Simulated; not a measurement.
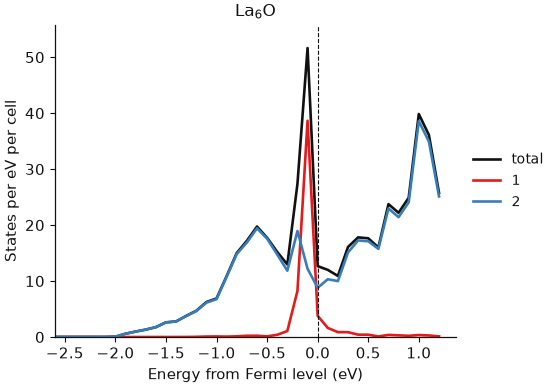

Density of states. Energies are counted from the Fermi level. The partial curves are projected on Löwdin-orthogonalised atomic shells.

Calculation on La₆O, space group Pm-3m, 7 atoms in the cell.

Computed with an electronic-structure code: DFT PBE, scalar-relativistic, plane waves, PAW, no spin polarisation, 6×6×6 k mesh, 420 eV cutoff.

### Assign each number in the legend. The candidates: La, O.

1 is O; 2 is La.

### What is the density of states at the Fermi level?

It is a metal. The density of states at the Fermi level isn't well fixed here: it changes fast, and within 0.3 eV it runs from 11 to 52 per eV and cell.

The structure is an invented one, so it need not be a known or stable phase. The run has no spin polarisation, and a density of states this high at the Fermi level may favour a magnetic state.

Timing: the PBE single point behind this (7 atoms in its input) took 3.8 min on one thread of Arm Neoverse V2, with a peak memory of 1.4 GiB. The host was shared, and the program was a development build.
